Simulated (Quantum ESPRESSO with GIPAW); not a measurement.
# Calculated ¹⁹F NMR of K₂MgF₄

K₂MgF₄ (space group I4/mmm, No. 139). The magnetic shielding tensors come from a GIPAW calculation (PBEsol, Quantum ESPRESSO), after the atoms had been relaxed in the given cell. Shifts (zero: CFCl₃) follow from the shieldings by a line fitted to 14 measured values of other solids, which scatter about it by 7.1 ppm. The spectrum is drawn from the tensors for spinning at 40 kHz in 14.1 T, with lines 2.0 ppm wide; couplings between nuclei are left out.

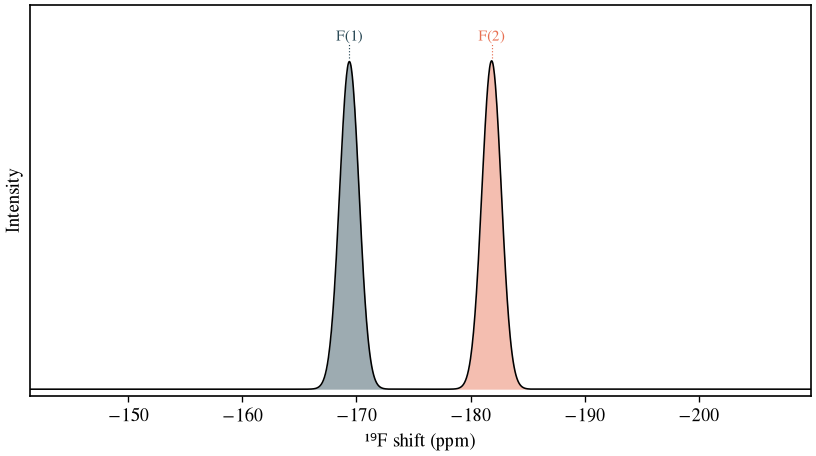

| site | neighbours | atoms in the computed cell | shift (ppm) |
| --- | --- | --- | --- |
| F(1) | one Mg and five K at 2.01 to 2.80 Å | 2 | −169.4 |
| F(2) | two Mg and four K at 1.98 to 2.77 Å | 2 | −181.8 |

Each line's area counts the atoms of its site, here 1 : 1 from left to right. The scale runs to the left, so the line farthest to the right belongs to the most shielded site, F(2). The structure is taken as given: this run doesn't tell whether it is the form that the compound takes at room conditions.

Wall times in the study that this comes from, which may hold more runs than are used here (PBEsol, K2MgF4, 7 atoms, k-mesh 5×5×5, cutoff 65 Ry), all on 4 MPI ranks of Arm Neoverse V2, shared host:

| program | run | wall time |
| --- | --- | --- |
| Quantum ESPRESSO's pw.x | SCF | 53 s |
| Quantum ESPRESSO's gipaw.x | NMR shieldings | 14 min |

Each time is that of one step. Some steps read the files of earlier runs, which need not all be listed here.

[This study's Quantum ESPRESSO runs used a patched development version (8.0dev).]
